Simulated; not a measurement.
# NaNiO2: parallel and opposed starts

A self-consistent run ends on one state, which hangs on the start. Several orders of NaNiO2 are therefore started and their energies compared.

Main program and level: unnamed code; PBE with U = 6 eV on Ni d; plane-wave spin-polarised DFT, collinear, PAW, self-consistent single point; PAW set soft_1.

**What experiment says.**

For NaNiO2, monoclinic Jahn-Teller distorted layered structure (30 g polycrystalline, solid-state synthesis in O2), “Ordering and Spin Waves in NaNiO2 : A Stacked Quantum Ferromagnet” (2004, arxiv:cond-mat/0409727) gives, by neutron diffraction: moment (ordered moment per Ni, approximate) about 1 μB [only stated as consistent with modelling of very weak magnetic Bragg peaks; no refined …].

## 1. Starting point

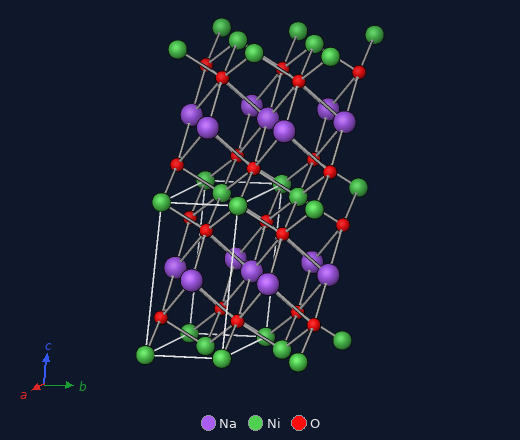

Start, viewed slightly off an axis; sodium purple, nickel green, oxygen red. 1×2×2 cells are drawn. This picture shows the conventional cell, with its axes. Some periodic images of atoms are drawn too.

As a file:

```cif
data_structure
_symmetry_space_group_name_H-M 'C2/m'
_symmetry_Int_Tables_number 12
_cell_length_a 5.3300
_cell_length_b 2.8600
_cell_length_c 5.5900
_cell_angle_alpha 90.000
_cell_angle_beta 110.500
_cell_angle_gamma 90.000
_cell_volume 79.82
loop_
_atom_site_label
_atom_site_type_symbol
_atom_site_symmetry_multiplicity
_atom_site_Wyckoff_symbol
_atom_site_fract_x
_atom_site_fract_y
_atom_site_fract_z
_atom_site_occupancy
Na1 Na 2 d 0.00000 0.50000 0.50000 1
Ni1 Ni 2 a 0.00000 0.00000 0.00000 1
O1 O 4 i 0.27800 0.00000 0.79500 1
```

## 2. Run 1 (ferro +)

The first start has every moment pointing the same way.

The input, input.yaml:

```yaml
crystal:
  lattice:
    - [2.665, -1.43, 0.0]
    - [2.665, 1.43, 0.0]
    - [-1.9576592612, 0.0, 5.2359975379]
  atoms:
    - { symbol: Na, position: [0.5, 0.5, 0.5] }
    - { symbol: Ni, position: [0.0, 0.0, 0.0], spin: 2.0 }
    - { symbol: O, position: [0.278, 0.278, 0.795] }
    - { symbol: O, position: [0.722, 0.722, 0.205] }
magnetization:
  spin_polarized: true
kpoints:
  mp_grid: { grid: [10, 10, 4] }
hamiltonian:
  xc: pbe
  hubbard:
    sites: [{ species: Ni, l: d, u_eff: 6.0 }]
    projectors: ortho-atomic
  pseudopotentials: { kind: paw, paw: { folder: soft_1 } }
scf:
  occupations: { method: fermi_dirac, width: 0.05 }
checkpoint:
  write: ground.run
  compress: false
  write_wavefunctions: false
  write_every: 100000
```

Launch:

```
$ dft run input.yaml --threads 4 --pin off --max-ram 8192MiB --backend cpu --events-out ev --progress --plain --runs-dir out
```

Numbers of over 12 decimals in the logs are rounded to 6 here.

What it wrote:

```text
Engine: dft, aarch64-unknown-linux-gnu
Pseudopotentials: kind: paw
Pseudopotential: Na, paw, valence charge 9, recommended cutoff 420 eV (normal), soft_1/Na.paw
Pseudopotential: Ni, paw, valence charge 18, recommended cutoff 420 eV (normal), soft_1/Ni.paw
Pseudopotential: O, paw, valence charge 6, recommended cutoff 420 eV (normal), soft_1/O.paw
Functional definition: PBE
  parameter kappa = 0.804
  parameter beta = 0.066725
  exchange = pbe_x(kappa = kappa, mu = beta*pi^2/3)
  correlation = pbe_c(beta = beta)
Crystal: 4 atoms, lattice volume = 39.908 Å³
Basis set: ecut = 420 eV, 775 PW (Γ)
Bands: 25, of which v1, the nominal top of the filled ones, is band 20 counted from 1 (19 counted from 0)
Symmetry: 4 space group operations
Space group: C2/m (ITA 12), of the structure as read, at distance tolerance 3.4e-5 Å
Magnetic group: BNS 12.58 (UNI 65), of the structure as read, at distance tolerance 3.4e-5 Å
k-points: 117 of 400
Non-local potential: Na, projectors of the file, l = 0: 3, l = 1: 2, l = 2: 1
Non-local potential: Ni, projectors of the file, l = 0: 3, l = 1: 2, l = 2: 3, l = 3: 1
Non-local potential: O, projectors of the file, l = 0: 2, l = 1: 2, l = 2: 1
PAW form: soft (Blöchl's): semilocal exchange-correlation on the pseudo side does not see the compensation charge
PAW one-centre angular grid: Na, 110 points (default); XC on 64 Gauss nodes
PAW one-centre angular grid: Ni, 590 points (default); XC on 64 Gauss nodes
PAW one-centre angular grid: O, 110 points (default); XC on 64 Gauss nodes
Initial density: superposition of atomic densities (chi_scale 0.1, normalization cell, long waves kept (reshape's long-wave potential 0.09 eV rms))
Starting moments: Σ|m| = 2 μB on 1 of 4 sites
Initial wavefunctions: pseudopotential atomic-orbital guess
Functional: x = pbe(κ = 0.804, μ = 0.219515), c = pbe(β = 0.066725)
SCF iter   1: F=—  HF=-8460.405132 eV  |F-HF|=—  |Δ(HF+E_count)|=         —  Δρ=2.68e-1 (↑7.52e-2 ↓2.68e-1)  dr2=3.16e1  dr2_m=4.34e0  M=0.881 μB ∫|m|=0.895 μB  β_m=0.30  ethr=3.10e-3  ⟨swp⟩=5.1  Hψ=23047  notcnv=0
preconditioner: auto → Kerker (q_TF=auto, 2.718 Å⁻¹)  [metal: Δε(μ)=0.004 eV  Ē_g=17.996 eV  σ=0.050 eV  W_gap=0.02  n_scr=16 (ndim 8)  ℏωp=31.7 eV  f_vac=0.000  D(μ)=2.60/eV (n_scr^D=28)]
spin=Collinear: Kerker preconditioning applied to the charge; magnetization (m = ρ↑ − ρ↓) channel mixes plain (no charge-response kernel on spin).
SCF iter   2: F=—  HF=-8457.067028 eV  |F-HF|=—  |Δ(HF+E_count)|=    3.34e0  Δρ=6.24e-2 (↑6.24e-2 ↓4.86e-2)  dr2=1.97e0  dr2_m=2.03e-1  M=1.310 μB ∫|m|=1.393 μB  β_m=0.30  ethr=3.10e-3  ⟨swp⟩=3.5  Hψ=15319  notcnv=0  defer=22
SCF iter   3: F=—  HF=-8457.389528 eV  |F-HF|=—  |Δ(HF+E_count)|=   3.23e-1  Δρ=4.02e-2 (↑3.99e-2 ↓4.02e-2)  dr2=6.41e-1  dr2_m=3.10e-1  M=1.000 μB ∫|m|=1.233 μB  β_m=0.30  ethr=3.10e-3  ⟨swp⟩=2.8  Hψ=11682  notcnv=0  defer=118
SCF iter   4: F=—  HF=-8457.810587 eV  |F-HF|=—  |Δ(HF+E_count)|=   4.21e-1  Δρ=2.10e-2 (↑1.88e-2 ↓2.10e-2)  dr2=1.46e-1  dr2_m=1.16e-1  M=1.000 μB ∫|m|=1.291 μB  β_m=1.00  ethr=1.64e-3  ⟨swp⟩=2.8  Hψ=13889  notcnv=0  defer=142
SCF iter   5: F=—  HF=-8458.055458 eV  |F-HF|=—  |Δ(HF+E_count)|=   2.45e-1  Δρ=2.10e-2 (↑1.41e-2 ↓2.10e-2)  dr2=5.09e-1  dr2_m=8.02e-3  M=1.000 μB ∫|m|=1.360 μB  β_m=1.00  ethr=3.73e-4  ⟨swp⟩=2.7  Hψ=11930  notcnv=0  defer=142
SCF iter   6: F=—  HF=-8458.150858 eV  |F-HF|=—  |Δ(HF+E_count)|=   9.54e-2  Δρ=5.90e-3 (↑5.90e-3 ↓5.09e-3)  dr2=6.93e-2  dr2_m=6.03e-4  M=1.000 μB ∫|m|=1.378 μB  β_m=1.00  ethr=3.73e-4  ⟨swp⟩=2.9  Hψ=10200  notcnv=0  defer=151
SCF iter   7: F=—  HF=-8458.212560 eV  |F-HF|=—  |Δ(HF+E_count)|=   6.17e-2  Δρ=5.45e-3 (↑5.45e-3 ↓4.81e-3)  dr2=2.34e-2  dr2_m=1.11e-4  M=1.000 μB ∫|m|=1.386 μB  β_m=0.30  ethr=1.78e-4  ⟨swp⟩=2.5  Hψ=10540  notcnv=0  defer=160
Mixer restart at iter 7: flushing history
spin-set hold released at iteration 7 (site moments contracting): the magnetisation degrees of freedom join the quasi-Newton model from the next iteration; the mixer history was flushed
SCF iter   8: F=—  HF=-8458.253401 eV  |F-HF|=—  |Δ(HF+E_count)|=   4.08e-2  Δρ=2.93e-3 (↑2.42e-3 ↓2.93e-3)  dr2=1.09e-2  dr2_m=1.11e-3  M=1.000 μB ∫|m|=1.406 μB  β_m=0.63  ethr=6.00e-5  ⟨swp⟩=1.8  Hψ=6697  notcnv=0  defer=159
SCF iter   9: F=—  HF=-8458.300729 eV  |F-HF|=—  |Δ(HF+E_count)|=   4.73e-2  Δρ=4.49e-3 (↑4.49e-3 ↓2.44e-3)  dr2=8.51e-3  dr2_m=2.65e-3  M=1.000 μB ∫|m|=1.439 μB  β_m=0.81  ethr=2.79e-5  ⟨swp⟩=2.0  Hψ=11074  notcnv=0  defer=159
[...]
SCF iter  13: F=—  HF=-8458.313612 eV  |F-HF|=—  |Δ(HF+E_count)|=   1.25e-4  Δρ=3.49e-4 (↑8.25e-5 ↓3.49e-4)  dr2=3.63e-5  dr2_m=9.64e-6  M=1.000 μB ∫|m|=1.554 μB  β_m=0.99  ethr=4.22e-6  ⟨swp⟩=2.2  Hψ=7426  notcnv=0  defer=161
SCF iter  14: F=—  HF=-8458.313659 eV  |F-HF|=—  |Δ(HF+E_count)|=   4.74e-5  Δρ=4.89e-4 (↑2.25e-4 ↓4.89e-4)  dr2=1.43e-4  dr2_m=7.26e-6  M=1.000 μB ∫|m|=1.557 μB  β_m=0.99  ethr=9.31e-8  ⟨swp⟩=2.0  Hψ=10249  notcnv=0  defer=161
SCF iter  15: F=—  HF=-8458.313658 eV  |F-HF|=—  |Δ(HF+E_count)|=   1.56e-6  Δρ=5.33e-5 (↑4.29e-5 ↓5.33e-5)  dr2=6.15e-7  dr2_m=7.41e-7  M=1.000 μB ∫|m|=1.561 μB  β_m=0.99  ethr=9.31e-8  ⟨swp⟩=2.0  Hψ=9003  notcnv=0  defer=161
SCF iter  16: F=—  HF=-8458.313659 eV  |F-HF|=—  |Δ(HF+E_count)|=   1.64e-6  Δρ=3.20e-5 (↑3.20e-5 ↓1.90e-5)  dr2=6.61e-7  dr2_m=1.20e-7  M=1.000 μB ∫|m|=1.563 μB  β_m=1.00  ethr=1.58e-9  ⟨swp⟩=2.0  Hψ=9986  notcnv=0  defer=161
SCF iter  17: F=—  HF=-8458.313660 eV  |F-HF|=—  |Δ(HF+E_count)|=   2.77e-7  Δρ=1.23e-5 (↑1.13e-5 ↓1.23e-5)  dr2=2.78e-7  dr2_m=1.71e-8  M=1.000 μB ∫|m|=1.563 μB  β_m=1.00  ethr=1.58e-9  ⟨swp⟩=2.1  Hψ=7858  notcnv=0  defer=161
iter 18 met the thresholds in force, and the SCF goes on: an eigenvalue changes by 0.76 meV, over its tolerance of 0.50 meV (output.eigenvalues, Limitations)
SCF iter  18: F=-8458.313660 eV  HF=-8458.313660 eV  |F-HF|=8.75e-10  |Δ(HF+E_count)|=   5.83e-8  Δρ=5.22e-6 (↑4.62e-6 ↓5.22e-6)  dr2=2.57e-8  dr2_m=1.81e-9  M=1.000 μB ∫|m|=1.563 μB  β_m=1.00  ethr=2.56e-10  ⟨swp⟩=1.1  Hψ=16129  notcnv=0
SCF iter  19: F=-8458.313660 eV  HF=-8458.313660 eV  |F-HF|=3.32e-9  |Δ(HF+E_count)|=   3.67e-8  Δρ=3.76e-6 (↑1.62e-6 ↓3.76e-6)  dr2=5.92e-9  dr2_m=7.75e-10  M=1.000 μB ∫|m|=1.564 μB  ethr=6.60e-11  ⟨swp⟩=1.0  Hψ=15886  notcnv=0
SCF 1 converged in 19 iterations: F = -8458.313660 eV  dr2 = 5.92e-9
  greatest PAW one-centre occupation: 1.001 electrons in one spin orbital (limit 2), on the Ni atom at site 1 (counted from 0), in its partial waves of l = 1
Symmetry: 2 space group operations
k-points: 204 of 400
Initial density: read from a saved state, or passed on in memory by an earlier SCF of this step, an earlier step, the calling program or the single point that the run made first
Starting moments: Σ|m| = 2 μB on 1 of 4 sites; this step starts from the density that it was given
Initial wavefunctions: those read from a saved state, or passed on in memory by an earlier step or the calling program
iter 1 solved again at ethr=1.52e-11 eV; its pass at ethr=2.56e-6 eV (dr2=5.91e-9 eV) is discarded
SCF iter   1: F=—  HF=-8458.313660 eV  |F-HF|=—  |Δ(HF+E_count)|=         —  Δρ=3.76e-6 (↑1.62e-6 ↓3.76e-6)  dr2=5.91e-9  dr2_m=7.79e-10  M=1.000 μB ∫|m|=1.564 μB  ethr=1.52e-11  ⟨swp⟩=1.0  Hψ=52250  notcnv=0
preconditioner: auto → Kerker (q_TF=auto, 2.718 Å⁻¹)  [metal: Δε(μ)=0.078 eV  Ē_g=17.473 eV  σ=0.050 eV  W_gap=0.36  n_scr=16 (ndim 8)  ℏωp=31.7 eV  f_vac=0.059  D(μ)=0.42/eV (n_scr^D=2)]
spin=Collinear: Kerker preconditioning applied to the charge; magnetization (m = ρ↑ − ρ↓) channel mixes plain (no charge-response kernel on spin).
an SCF along what the orbitals of the run's state read of its open shells (or to have them read: on a GPU, or by another smearing), with 2 of the crystal's symmetry operations given up (204 k-points in place of 117), reached no lower state that the run goes on to. This is no proof of a minimum
SCF converged after 19 iterations
an eigenvalue changed by more than its tolerance at an iteration that met the thresholds in force, so the SCF went on 1 time: the last check found none over its tolerance
Magnetization: 1.0000 μB (20.0000 up, 19.0000 down)
Absolute magnetization: 1.5690 μB (∫|ρ↑−ρ↓|, with the PAW one-centre terms)
Spin contamination: 0.1826 ħ² per cell (⟨S²⟩ above its minimum at these occupations)
Per-site moments (μB) at R_I (Å): [(0.000778059, 0.945011), (1.181454, 0.805007), (-0.106829, 0.805007), (-0.106829, 0.805007)]
Free energy (F): -8458.313660 eV
Harris-Foulkes:  -8458.313660 eV  (|F-HF|=3.32e-9)
Internal energy: -8458.309759 eV  (E = F + TS)
E sigma→0 (E₀):  -8458.311709 eV
Entropy (-TS):   -0.003901 eV (-0.975 meV/atom)
Fermi energy:    8.817772 eV
--- Per-component energies (eV) ---
  E_band       = -615.451042
  E_kinetic    = 782.291271
  E_local      = -5647.377063  (includes V_loc(G=0)·N_el)
  E_nonlocal   = 267.124320
  E_hartree    = 2575.168375
  E_xc         = -292.296899
  E_vxc        = -374.846841  (∫ρ·V_xc dr)
  E_hubbard    = 1.796352  (on-site DFT+U / exact-exchange correction)
  E_vhub       = -21.313272  (the Hubbard potential's part of the band-sum identity)
  E_paw        = -2269.197445  (= ΣΔE_a)
  E_vpaw       = -771.664701  (= ΣTr[D̂ρ^β])
  E_aug_tail   = 0.002439  (compensation charges beyond the density's cutoff)
  E_ewald      = -3875.821109
  E_smearing   = -0.003901  (= −TS)
  E_closure    = 0.000000  (closes the sum)
  Σ components = -8458.313660   (vs F -8458.313660, Δ=0.00e0)
Occupation matrices written to <dir>
```

The job ended after 8.8 s (4 threads of Arm Neoverse V2, shared host; peak memory 0.89 GiB).

Reading the cycles: dr2 is the Hartree energy of the density residual (eV), the measure of convergence; HF is the Harris–Foulkes estimate of the energy, which meets the free energy F at convergence.

Site moment by atom:

```
atom  site moment (μB)
 Na1              0.00
 Ni2              1.18
  O3             -0.11
  O4             -0.11
```

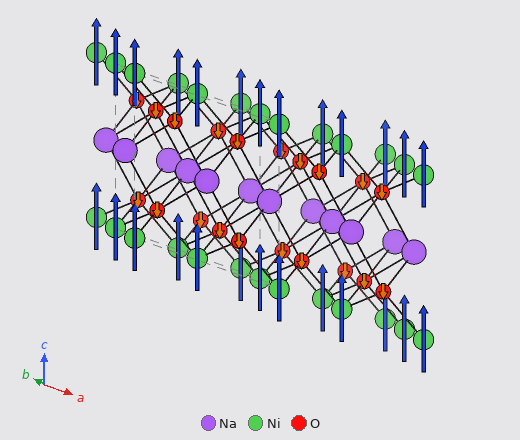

Site moment as arrows, the longest 1.18 μB. Up and down stand for the sign. Arrows give size and sign along the axis of quantisation, drawn up and down the page. Each arrow also spans its atom, so small moments look longer than they are. The two directions have two colours. 2×2×1 conventional cells are drawn. Some periodic images of atoms are drawn too.

The run ends ferromagnetic, with moments up to 1.18 μB.

## 3. Order 2, typed as antiferro q=(1/2,1/2,0) +−

Wavevectors q are in fractions of the reciprocal vectors of the first cell as typed.

Now an order with opposed moments, at the same cutoff and smearing.

To compare like with like, the orbital state of the lowest run so far is carried over.

The cell is doubled to 8 atoms to hold this order.

The input, input.yaml:

```yaml
crystal:
  lattice:
    - [5.33, -2.86, 0.0]
    - [5.33, 0.0, 0.0]
    - [-1.9576592612, 0.0, 5.2359975379]
  atoms:
    - { symbol: Na, position: [0.0, 0.5, 0.5] }
    - { symbol: Na, position: [0.5, 0.5, 0.5] }
    - { symbol: Ni, position: [0.0, 0.0, 0.0], spin: 2.0 }
    - { symbol: Ni, position: [0.5, 0.0, 0.0], spin: -2.0 }
    - { symbol: O, position: [0.0, 0.278, 0.795] }
    - { symbol: O, position: [0.5, 0.278, 0.795] }
    - { symbol: O, position: [0.0, 0.722, 0.205] }
    - { symbol: O, position: [0.5, 0.722, 0.205] }
magnetization:
  spin_polarized: true
kpoints:
  mp_grid: { grid: [5, 10, 4] }
hamiltonian:
  xc: pbe
  hubbard:
    occupation_matrices:
      a1_more:
        matrix:
          - [0.9976, -0.0011, 0.0, -0.0003, 0.0]
          - [-0.0011, 0.9925, 0.0, -0.0036, 0.0]
          - [0.0, 0.0, 0.8338, 0.0, 0.1073]
          - [-0.0003, -0.0036, 0.0, 0.9948, 0.0]
          - [0.0, 0.0, 0.1073, 0.0, 0.9276]
      a1_less:
        matrix:
          - [0.9953, 0.0322, 0.0, 0.0258, 0.0]
          - [0.0322, 0.5182, 0.0, -0.3825, 0.0]
          - [0.0, 0.0, 0.5704, 0.0, 0.3058]
          - [0.0258, -0.3825, 0.0, 0.6928, 0.0]
          - [0.0, 0.0, 0.3058, 0.0, 0.7786]
    sites:
      - { site: 2, l: d, u_eff: 6.0, starting_ns: [{ spin: up, occupation_matrix: a1_more }, { spin: down, occupation_matrix: a1_less }] }
      - { site: 3, l: d, u_eff: 6.0, starting_ns: [{ spin: up, occupation_matrix: a1_less }, { spin: down, occupation_matrix: a1_more }] }
    projectors: ortho-atomic
  pseudopotentials: { kind: paw, paw: { folder: soft_1 } }
scf:
  occupations: { method: fermi_dirac, width: 0.05 }
  lower_state_search: "off"
checkpoint:
  write: ground.run
  compress: false
  write_wavefunctions: false
  write_every: 100000
```

What it wrote:

```text
basis.fft_grid_basis auto: the FFT boxes are laid along the combinations [[1, -1, 0], [0, 1, 0], [0, 0, 1]] of the cell's own vectors, 2.860, 5.330 and 5.590 Å long. The dense box has 20×36×40 points. Along the cell's own vectors, as sized, it would have 45×36×40, 2.25 times as many. basis.fft_grid_basis: typed keeps the cell's own vectors: state it where this run's energies or levels are differenced outside the engine with another run's, or held beside a run that keeps those vectors.
[...]
Crystal: 8 atoms, lattice volume = 79.816 Å³
Basis set: ecut = 420 eV, 1567 PW (Γ), FFT grids on a1−a2, a2, a3
Bands: 50, of which v1, the nominal top of the filled ones, is band 39 counted from 1 (38 counted from 0)
Symmetry: 4 space group operations
[...]
k-points: 66 of 200
[...]
Starting moments: Σ|m| = 4 μB on 2 of 8 sites
Starting magnetic order: antiferromagnet; a translation exchanges its spin sublattices: spin-degenerate at every k-point
[...]
SCF iter   1: F=—  HF=-16921.206201 eV  |F-HF|=—  |Δ(HF+E_count)|=         —  Δρ=1.52e-1 (↑1.52e-1 ↓1.52e-1)  dr2=3.80e1  dr2_m=4.66e0  M=0.000 μB ∫|m|=2.065 μB  β_m=0.30  ethr=3.10e-3  ⟨swp⟩=5.9  Hψ=11525  notcnv=0  defer=17
[...]
SCF iter   2: F=—  HF=-16916.759535 eV  |F-HF|=—  |Δ(HF+E_count)|=    4.45e0  Δρ=5.91e-2 (↑5.91e-2 ↓5.91e-2)  dr2=3.81e0  dr2_m=8.97e-1  M=0.000 μB ∫|m|=3.167 μB  β_m=0.30  ethr=3.10e-3  ⟨swp⟩=3.2  Hψ=7497  notcnv=0  defer=166
[...]
spin=Collinear: Resta preconditioning applied to the charge; magnetization (m = ρ↑ − ρ↓) channel mixes plain (no charge-response kernel on spin).
SCF iter   3: F=—  HF=-16916.456764 eV  |F-HF|=—  |Δ(HF+E_count)|=   3.03e-1  Δρ=3.54e-2 (↑3.54e-2 ↓3.54e-2)  dr2=1.19e0  dr2_m=4.33e-1  M=0.000 μB ∫|m|=3.185 μB  β_m=0.30  ethr=3.10e-3  ⟨swp⟩=3.0  Hψ=5688  notcnv=0  defer=238
[...]
SCF iter  19: F=-16916.625759 eV  HF=-16916.625759 eV  |F-HF|=7.29e-9  |Δ(HF+E_count)|=   2.45e-7  Δρ=2.42e-6 (↑2.42e-6 ↓2.42e-6)  dr2=8.60e-9  dr2_m=6.90e-10  M=0.000 μB ∫|m|=3.419 μB  ethr=1.28e-10  ⟨swp⟩=3.0  Hψ=6451  notcnv=0
SCF 1 converged in 19 iterations: F = -16916.625759 eV  dr2 = 8.60e-9
[...]
SCF converged after 19 iterations
Magnetization: 0.0000 μB (39.0000 up, 39.0000 down)
Absolute magnetization: 3.4135 μB (∫|ρ↑−ρ↓|, with the PAW one-centre terms)
[...]
Per-site moments (μB) at R_I (Å): [(0.000148586, 0.945011), (-0.000148586, 0.945011), (1.175298, 0.805007), (-1.175298, 0.805007), (0.203282, 0.805007), (-0.203282, 0.805007), (0.203282, 0.805007), (-0.203282, 0.805007)]
Free energy (F): -16916.625759 eV
[...]
Internal energy: -16916.622736 eV  (E = F + TS)
E sigma→0 (E₀):  -16916.624248 eV
Entropy (-TS):   -0.003024 eV (-0.378 meV/atom)
Fermi energy:    8.753534 eV
[...]
--- Specified on-site occupations, and those of the state reported ---
  electrons in the specified blocks: 16.6032 specified, 16.6047 found
  site 3 (l=d) ↓: largest change of an orbital's occupation 0.0159; electrons 4.7463 specified, 4.7426 found; spectral distance 0.0115
  site 2 (l=d) ↑: largest change of an orbital's occupation 0.0159; electrons 4.7463 specified, 4.7426 found; spectral distance 0.0115
[...]
Occupation matrices written to <dir>
```

It took 6.7 s on 4 threads; peak memory 0.64 GiB; 25 s of CPU time.

Site moment by atom:

| atom | site moment (μB) |
| --- | --- |
| Na1 | 0.00 |
| Na2 | 0.00 |
| Ni3 | 1.18 |
| Ni4 | -1.18 |
| O5 | 0.20 |
| O6 | -0.20 |
| O7 | 0.20 |
| O8 | -0.20 |

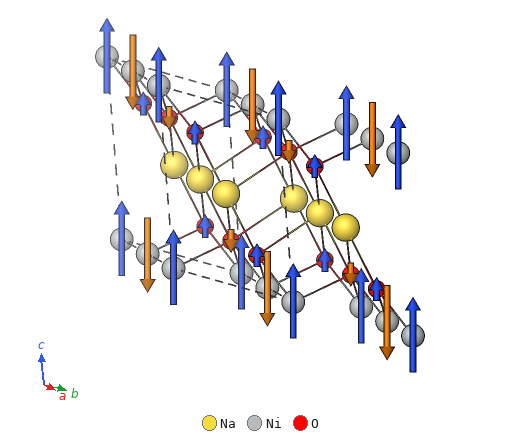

Site moment as arrows, the longest 1.18 μB. Up and down stand for the sign. Arrows give size and sign along the axis of quantisation, drawn up and down the page. Each arrow also spans its atom, so small moments look longer than they are. The two directions have two colours. Bonds to atoms that aren't drawn are left out. 1×2×1 cells are drawn. Some periodic images of atoms are drawn too.

The run ends antiferromagnetic, with moments up to 1.18 μB, 0.195 meV an atom above the first run in free energy.

(Part 1 of 2 ends here.)

[Logs and program files are shortened in this print: banners, set-up blocks, solver, clock and traceback lines can be left out without a mark of their own.]

[Logs are printed without paths, hosts, clocks, repeated set-up lines and the standing remarks that a program may print on its own settings, such as how far it seeks lower states.]

[Hosts, paths, dates, database ids (printed as entryN), source tags and the programs' standing remarks are cut or masked in the printed files.]

[Where a cell is said to come from a database of computed structures, the database is the Materials Project.]
